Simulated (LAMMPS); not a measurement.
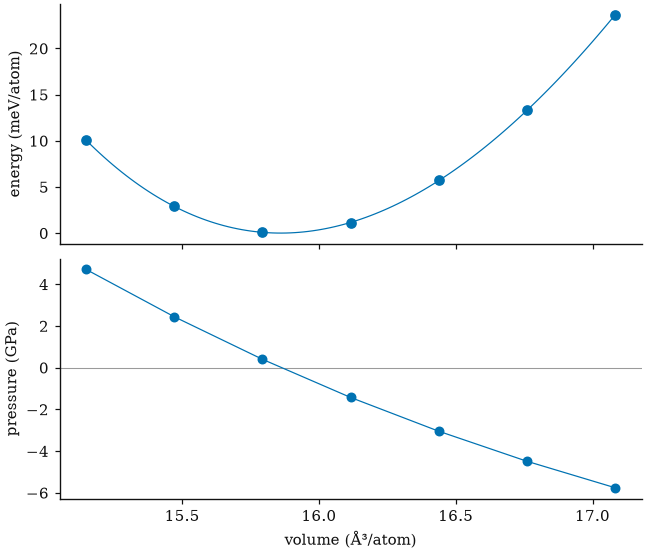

The picture above shows the energy and pressure against volume for Al, space group Im-3m (No. 229).

Cell as given: a = 2.756 Å, b = 2.756 Å, c = 2.756 Å, α = 109.47°, β = 109.47°, γ = 109.47°; 1 atom.

Calculation (LAMMPS 22 Jul 2025 update 4): interatomic potential or force field; energies at scaled volumes of the given cell, shape and fractions fixed unless a setting frees them, counted from the fit's minimum, third-order Birch-Murnaghan fit.

- method: EAM
- potentials: Al_jnp.eam

**What equilibrium volume and bulk modulus follow from the curve?**

A third-order Birch–Murnaghan fit gives V0 = 15.86 Å³/atom, B0 = 92.6 GPa and B′ = 4.7.

**How does the pressure vary with volume?**

It falls from 4.71 GPa at volume 15.15 Å³/atom to −5.76 GPa at 17.08 Å³/atom, and changes sign near 15.86 Å³/atom.

Timing: the LAMMPS run behind this took 0.14 s on one thread of Arm Neoverse V2. Launch command: `lmp -in in.lammps -log none -nocite`. The host was shared, so the time is rough.
